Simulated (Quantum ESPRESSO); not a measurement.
# Angle-resolved view of the (110) face of bcc W (10-atom slab)

Wanted: the bands by layer, the work function or ionisation potential, and valence spectra of the (110) face of bcc W (10-atom slab). Spin–orbit coupling is left out of the bands unless a step names it.

From the literature, measured:
- Work function, clean W(110), literature thermionic value: 5.25 eV (thermionic emission (literature); single crystal used for calibration; Literature thermionic value used here to calibrate the spectrometer). Quoted in “Viable thermionic emission from graphene-covered metals”, 2012, arxiv:1204.5260.
- Band energy, binding energy below Fermi level of the Dirac-like surface resonance crossing at surface Gamma (kx = 0, ky = 0): 1.25 eV (spin-resolved time-of-flight momentum microscopy (ARPES); clean W(110) single-crystal surface; Surface resonance overlapping bulk bands, not a true gap state; crossing energy read from momentum-microscopy band sections.). “Spin texture of time-reversal symmetry invariant surface states on W(110)”, 2016, pmc:4942615.
- Work function, clean W(110): 5.22 eV (Literature experimental value quoted in the paper's theory part, without source or temperature). Quoted in “Observation of hydrogen-induced Dzyaloshinskii-Moriya interaction and reversible switching of magnetic chirality”, 2021, arxiv:2103.01166.

Method: DFT, PBEsol, plane waves, ultrasoft GBRV pseudopotentials, scalar-relativistic, in Quantum ESPRESSO 7.5.

## 1. Starting point

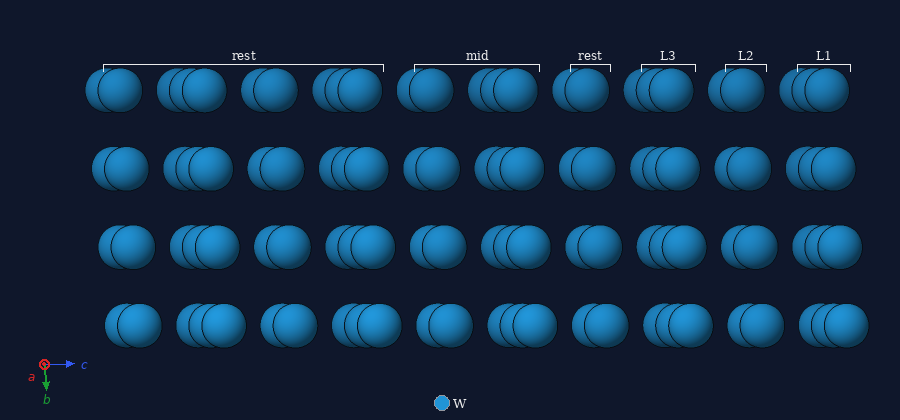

Start, viewed from the side, with the c axis across the page; tungsten blue. 2×3×1 cells are drawn. Some periodic images of atoms are drawn too.

The cell holds 10 atoms: 10 W. Cell: a = 3.165 Å, b = 2.741 Å, c = 34.142 Å, α = 90.0°, β = 90.0°, γ = 54.7°. It derives from W. How the cell was made: stoichiometric; both faces alike; layers: 10. Regions: L1, 1 atom (1 W); L2, 1 atom (1 W); L3, 1 atom (1 W); mid, 2 atoms (2 W); rest, 5 atoms (5 W). Vacuum lies along c.

## 2. Relaxing the atoms

Levels and vacuum steps follow bond lengths, so the atoms are relaxed first. 4 atoms are held to stand for the bulk.

Contents of relax.in:

```
&control
  calculation = 'relax'
  prefix = 'pes'
  outdir = './tmp'
  pseudo_dir = './pp'
  tprnfor = .true.
  nstep = 45
  forc_conv_thr = 0.00117
/
&system
  ibrav = 0
  nat = 10
  ntyp = 1
  ecutwfc = 40.0
  ecutrho = 200.0
  occupations = 'smearing'
  nbnd = 80
  smearing = 'fd'
  degauss = 0.00367
/
&electrons
  conv_thr = 6e-08
  mixing_beta = 0.3
  electron_maxstep = 120
  mixing_mode = 'local-TF'
/
&ions
/
ATOMIC_SPECIES
W 183.8400 w_pbesol_v1.2.uspp.F.UPF
CELL_PARAMETERS angstrom
 3.165000000 0.000000000 0.000000000
 1.582500000 2.237992962 0.000000000
 0.000000000 0.000000000 34.141936662
ATOMIC_POSITIONS crystal
W 0.000000000 0.000000000 0.794973552
W 0.500000000 0.000000000 0.729423874
W 0.000000000 0.000000000 0.663874196
W 0.500000000 0.000000000 0.598324517 0 0 0
W 0.000000000 0.000000000 0.532774839 0 0 0
W 0.500000000 0.000000000 0.467225161 0 0 0
W 0.000000000 0.000000000 0.401675483 0 0 0
W 0.500000000 0.000000000 0.336125804
W 0.000000000 0.000000000 0.270576126
W 0.500000000 0.000000000 0.205026448
K_POINTS automatic
14 14 1 0 0 0
```

Command:

```sh
$ OMP_NUM_THREADS=1 mpirun -n 4 pw.x -nk 4 -in relax.in > relax.out
```

Output:

```text
Program PWSCF v.7.5 starts

     This program is part of the open-source Quantum ESPRESSO suite
     for quantum simulation of materials; please cite
         "P. Giannozzi et al., J. Phys.:Condens. Matter 21 395502 (2009);
         "P. Giannozzi et al., J. Phys.:Condens. Matter 29 465901 (2017);
         "P. Giannozzi et al., J. Chem. Phys. 152 154105 (2020);
          URL
     in publications or presentations arising from this work. More details at

     Parallel version (MPI & OpenMP), running on       4 processor cores
     Number of MPI processes:                 4
     Threads/MPI process:                     1

     MPI processes distributed on     1 nodes
     29303 MiB available memory on the printing compute node when the environment starts

     Current dimensions of program PWSCF are:
     Max number of different atomic species (ntypx) = 10
     Max number of k-points (npk) =  40000
     Max angular momentum in pseudopotentials (lmaxx) =  4
     Message from routine setup:
     using ibrav=0 with symmetry is DISCOURAGED, use correct ibrav instead

     K-points division:     npool     =       4
     Subspace diagonalization in iterative solution of the eigenvalue problem:
     a serial algorithm will be used

     G-vector sticks info
     --------------------
     sticks:   dense  smooth     PW     G-vecs:    dense   smooth      PW
     Sum         399     321    117                77941    55707   11521

     Using Slab Decomposition

     bravais-lattice index     =            0
     lattice parameter (alat)  =       5.9810  a.u.
     unit-cell volume          =    1631.9888 (a.u.)^3
     number of atoms/cell      =           10
     number of atomic types    =            1
     number of electrons       =       140.00
     number of Kohn-Sham states=           80
     kinetic-energy cutoff     =      40.0000  Ry
     charge density cutoff     =     200.0000  Ry
     scf convergence threshold =      6.0E-08
     mixing beta               =       0.3000
     number of iterations used =            8  local-TF  mixing
     energy convergence thresh.=      1.0E-04
     force convergence thresh. =      1.2E-03
     Exchange-correlation= SLA  PW   PSX  PSC
                           (   1   4  10   8   0   0   0)
     nstep                     =           45

     celldm(1)=   5.980983  celldm(2)=   0.000000  celldm(3)=   0.000000
     celldm(4)=   0.000000  celldm(5)=   0.000000  celldm(6)=   0.000000

     crystal axes: (cart. coord. in units of alat)
               a(1) = (   1.000000   0.000000   0.000000 )
               a(2) = (   0.500000   0.707107   0.000000 )
               a(3) = (   0.000000   0.000000  10.787342 )

     reciprocal axes: (cart. coord. in units 2 pi/alat)
               b(1) = (  1.000000 -0.707107  0.000000 )
[...]
ewald contribution        =    5140.05430429 Ry

     convergence has been achieved in  17 iterations

[...]
Forces acting on atoms (cartesian axes, Ry/au):

     atom    1 type  1   force =     0.00000000    0.00000000   -0.03175847
     atom    2 type  1   force =     0.00000000    0.00000000    0.02793427
     atom    3 type  1   force =     0.00000000    0.00000000   -0.00119090
[...]
atom    9 type  1   force =     0.00000000   -0.00000000   -0.02793427
     atom   10 type  1   force =     0.00000000    0.00000000    0.03175847

     Total force =     0.059839     Total SCF correction =     0.000205

     BFGS Geometry Optimization
     Energy error            =      3.6E-03 Ry
     Gradient error          =      3.2E-02 Ry/Bohr

     number of scf cycles    =   1
     number of bfgs steps    =   0

     energy             new  =   -1590.1724492368 Ry

     new trust radius        =       0.0317584679 bohr
     new conv_thr            =       0.0000000600 Ry

ATOMIC_POSITIONS (crystal)
W                0.0000000000        0.0000000000        0.7944813170
W                0.5000000000        0.0000000000        0.7298568365
W                0.0000000000        0.0000000000        0.6638557378
W                0.5000000000        0.0000000000        0.5983245170    0   0   0
W                0.0000000000        0.0000000000        0.5327748390    0   0   0
W                0.5000000000        0.0000000000        0.4672251610    0   0   0
W                0.0000000000        0.0000000000        0.4016754830    0   0   0
W                0.5000000000        0.0000000000        0.3361442622
W                0.0000000000       -0.0000000000        0.2701431635
W                0.5000000000        0.0000000000        0.2055186830

     XML data file
     NEW-OLD atomic charge density approx. for the potential

[...]
per-process dynamical memory:   244.3 Mb

     Self-consistent Calculation

[...]
total energy              =   -1590.17533158 Ry
     estimated scf accuracy    <       0.00000860 Ry

     iteration # 11     ecut=    40.00 Ry     beta= 0.30
     Davidson diagonalization with overlap
     ethr =  4.60E-10,  avg # of iterations =  5.3

     negative rho (up, down):  6.337E-01 0.000E+00

     total cpu time spent up to now is      602.5 secs

     total energy              =   -1590.17533200 Ry
     estimated scf accuracy    <       0.00000050 Ry

     iteration # 12     ecut=    40.00 Ry     beta= 0.30
     Davidson diagonalization with overlap
     ethr =  3.55E-10,  avg # of iterations =  2.6

     negative rho (up, down):  6.337E-01 0.000E+00

     total cpu time spent up to now is      621.2 secs

     End of self-consistent calculation

[...]
[... cut ...]
[...]
k = 0.2857-0.2020 0.0000 (  7002 PWs)   bands (ev):

[...]
k = 0.2857-0.1010 0.0000 (  6985 PWs)   bands (ev):

[...]
k = 0.2857 0.0000 0.0000 (  6998 PWs)   bands (ev):

[...]
k = 0.2857 0.3030 0.0000 (  6991 PWs)   bands (ev):

[...]
11.1731  11.2076  11.4343  11.4376  11.8998  11.9057  14.4325  14.4545
    14.5415  14.5656  14.6706  14.7135  14.8817  14.9307  15.0520  15.1529
[key lines of the parts left out:]
the Fermi energy is    13.1294 ev
```

Elapsed: 26 min, on 4 MPI ranks of Arm Neoverse V2, shared host.

The run was cut off at the time limit before the relaxation met all its tests.

(Part 1 of 4 ends here.)

[Logs are printed without paths, hosts, clocks, repeated set-up lines and the standing remarks that a program may print on its own settings, such as how far it seeks lower states.]

[Hosts, paths, dates, database ids (printed as entryN), source tags and the programs' standing remarks are cut or masked in the printed files.]

[Maps of the electrostatic potential energy from the unnamed code leave out the sawtooth potential of an applied field or a dipole correction, so their vacuum need not be flat; work functions include it.]
